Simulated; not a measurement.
## A failed many-body run on AgSbO3 (Fd-3m)

Aim: the G0W0 gap of AgSbO3 (Fd-3m). The first input has a fault.

Method: G0W0 on LDA, plane waves, PAW.

In doubt: one-shot GW on d or f shells is unsure, so the values of those runs are not to be relied on.

**1. Starting point**

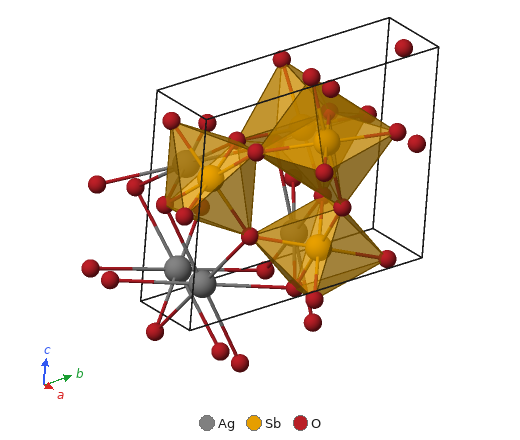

The starting structure, seen slightly off an axis (silver grey, antimony orange, oxygen red). Bonds to atoms that aren't drawn are left out. Some periodic images of atoms are drawn too.

The cell and positions come from the Crystallography Open Database and are kept as given unless a step says otherwise. Spin-orbit coupling is left out unless a step names it. The default PAW set here is soft_2. Its files were made with PBE.

**2. First try**

The input, input.yaml:

```yaml
crystal:
  lattice:
    - [0.0, 5.12212, 5.12212]
    - [5.12212, 0.0, 5.12212]
    - [5.12212, 5.12212, 0.0]
  atoms:
    - { symbol: Ag, position: [0.125, 0.125, 0.125] }
    - { symbol: Ag, position: [0.625, 0.125, 0.125] }
    - { symbol: Ag, position: [0.125, 0.125, 0.625] }
    - { symbol: Ag, position: [0.125, 0.625, 0.125] }
    - { symbol: Sb, position: [0.625, 0.625, 0.625] }
    - { symbol: Sb, position: [0.125, 0.625, 0.625] }
    - { symbol: Sb, position: [0.625, 0.625, 0.125] }
    - { symbol: Sb, position: [0.625, 0.125, 0.625] }
    - { symbol: O, position: [0.551006, 0.948994, 0.948994] }
    - { symbol: O, position: [0.698994, 0.301006, 0.698994] }
    - { symbol: O, position: [0.948994, 0.551006, 0.551006] }
    - { symbol: O, position: [0.301006, 0.698994, 0.301006] }
    - { symbol: O, position: [0.948994, 0.551006, 0.948994] }
    - { symbol: O, position: [0.698994, 0.698994, 0.301006] }
    - { symbol: O, position: [0.551006, 0.948994, 0.551006] }
    - { symbol: O, position: [0.301006, 0.301006, 0.698994] }
    - { symbol: O, position: [0.698994, 0.301006, 0.301006] }
    - { symbol: O, position: [0.948994, 0.948994, 0.551006] }
    - { symbol: O, position: [0.301006, 0.698994, 0.698994] }
    - { symbol: O, position: [0.551006, 0.551006, 0.948994] }
kpoints:
  mp_grid: { grid: [2, 2, 2] }
hamiltonian:
  xc: lda
scf:
  occupations: { method: fixed }
gw:
  n_empty_bands: 283
  ecut_chi: 60
  qp_bands: [v4, c4]
  qp_kpoints: band_edges
  screening: { model: contour_deformation }
magnetization:
  spin_polarized: true
```

Command:

```
$ dft run input.yaml --threads 24 --pin off --max-ram 82944MiB --backend cuda --events-out ev --progress --plain --runs-dir out --devices 1 --max-vram 78GiB
```

Numbers of over 12 decimals in the logs are rounded to 6 here.

What it wrote:

```text
Error: gw: with magnetization.spin_polarized: true — the χ₀/Σ pipeline is wired for the unpolarised channel only — the per-channel sum is not implemented; use an unpolarised deck
```

Wall time 0.02 s (24 threads of Arm Neoverse V2, shared host); peak memory 0.018 GiB.

**Diagnosis.**

The input was rejected at the start.

The program's message: “Error: gw: with magnetization.spin_polarized: true — the χ₀/Σ pipeline is wired for the unpolarised channel only — the per-channel sum is not implemented; use an unpolarised deck”

The fault: spin polarisation. The physics allows it, but this program's G0W0 serves unpolarised insulators alone.

**3. A better input**

Now the one-shot GW correction: screening in the RPA, then the self-energy of the levels asked for.

input.yaml, as its differences from that of step 2:

```diff
@@ -33,4 +33,4 @@
 gw:
-  n_empty_bands: 283
-  ecut_chi: 60
+  n_empty_bands: 420
+  ecut_chi: 78
   qp_bands: [v4, c4]
@@ -38,3 +38 @@
   screening: { model: contour_deformation }
-magnetization:
-  spin_polarized: true
```

What it wrote:

```text
GPUs: using 1 of 1 available (devices: 1).
[...]
Crystal: 20 atoms, lattice volume = 268.769 Å³
Basis set: ecut = 420 eV, 5209 PW (Γ)
Bands: 125, of which v1, the nominal top of the filled ones, is band 104 counted from 1 (103 counted from 0)
Symmetry: 48 space group operations
[...]
k-points: 3 of 8
[...]
SCF iter   1: F=—  HF=-61827.770398 eV  |F-HF|=—  |Δ(HF+E_count)|=         —  Δρ=1.69e-2  dr2=6.41e-1  ethr=1.77e-3  ⟨swp⟩=4.0  Hψ=1318  notcnv=0  defer=57
[...]
SCF iter   8: F=-61827.577334 eV  HF=-61827.577334 eV  |F-HF|=2.47e-10  |Δ(HF+E_count)|=   3.13e-8  Δρ=1.19e-6  dr2=3.58e-9  ethr=4.81e-11  ⟨swp⟩=11.3  Hψ=1479  notcnv=0
SCF 1 converged in 8 iterations: F = -61827.577334 eV  dr2 = 3.58e-9
[...]
NSCF: frozen V_eff on 3 k-points
[...]
SCF converged after 8 iterations
[...]
ik  band        ε_KS         Σx   Σc(E_QP)       V_xc       Z   E_QP_lin       E_QP  E_QP is
     0   101      9.2500   -32.4237     5.2353   -26.7111  0.7369     8.7659     8.7727  root
     0   102      9.3574   -32.0031     5.4521   -26.0744  0.7363     8.8747     8.8809  root
     0   103      9.3574   -32.0031     5.4521   -26.0744  0.7363     8.8747     8.8809  root
     0   104      9.3574   -32.0031     5.4521   -26.0744  0.7363     8.8747     8.8809  root
     0   105      9.7209   -14.6273    -3.2733   -18.9446  0.8011    10.7807    10.7649  root
     0   106     12.0854    -4.8603    -3.8230    -9.2958  0.8116    12.7048    12.6979  root
     0   107     12.2230   -13.3232    -3.7901   -18.4614  0.7903    13.6104    13.5710  root
     0   108     14.4469   -11.0926    -4.7116   -17.1663  0.7764    15.8685    15.8090  root
[...]
2   105     12.1894   -12.9705    -3.3979   -17.4508  0.7840    13.2955    13.2718  root
     2   106     12.1894   -12.9705    -3.3979   -17.4508  0.7840    13.2955    13.2718  root
     2   107     13.0422   -14.5674    -3.9633   -20.0717  0.7825    14.6420    14.5831  root
     2   108     13.0422   -14.5674    -3.9633   -20.0717  0.7825    14.6420    14.5831  root
```

The job ended after 3 s (1 × NVIDIA GB200 (shared by 2 runs) with 24 threads; peak memory 1.6 GiB; 6.5 s of CPU time).

This step gave:

```yaml
bands_summed: 524
rpa_eps_infinity_on_this_mesh_eigenvalues: 5.200, 5.200, 5.200
plane_waves_in_the_screening_matrix: 411
q_points_in_the_mesh: 8
g0w0_gap_on_the_mesh: 1.861 eV
k_of_the_valence_top: 0, 0, -0.5
k_of_the_conduction_bottom: 0, 0, 0
starting_gap_on_the_mesh: 0.3636 eV
z_at_the_valence_top: 0.7364
z_at_the_conduction_bottom: 0.8011
least_direct_g0w0_gap_on_the_computed_points: 1.884 eV
```

The gap on the mesh goes from 0.36 eV to 1.86 eV, a correction of +1.50 eV. Between the two edge states, bare exchange in place of the xc potential would open the gap by 10.19 eV, and correlation takes back 8.69 eV.

**4. Outcome**

| Quantity | Value |
| --- | --- |
| first try | refused after 0.02 s |
| better run | G0W0 gap on the mesh 1.86 eV (2×2×2 mesh, 420 empty bands, screening to 78 eV) |

What this shows: The second run differs in: empty bands, screening cutoff (eV) and spin polarised. Bands and cutoff are finite, so the gap is not at the basis limit. The miss can reach some tenths of an eV and take either sign; the mesh is an error of its own. The 2×2×2 mesh is coarse for this cell (its supercell is 14 Å along the shortest edge). The RPA ε∞ on it, from the LDA start, is 5.20; such meshes misread the long-range screening, most where the gap is narrow. A d shell, filled or nearly so, lies near the gap. One-shot GW converges very slowly in bands there, not always from below, and on a semilocal start the gap tends to come out low; starts rich in exact exchange can overshoot instead. The many-body steps are scalar-relativistic: spin-orbit coupling is not in them.

[Paths, hosts, dates, memory and timing lines, banners, echoed tables and standing remarks are left out of the program output.]

[Logs are printed without paths, hosts, clocks, repeated set-up lines and the standing remarks that a program may print on its own settings, such as how far it seeks lower states.]

[Runs of the session that timed out or met a known fault of the program may be left out.]

[Cells called generated may have been cut or substituted from an entry of the Crystallography Open Database or the Materials Project.]

[Hosts, paths, dates, database ids (printed as entryN), source tags and the programs' standing remarks are cut or masked in the printed files.]
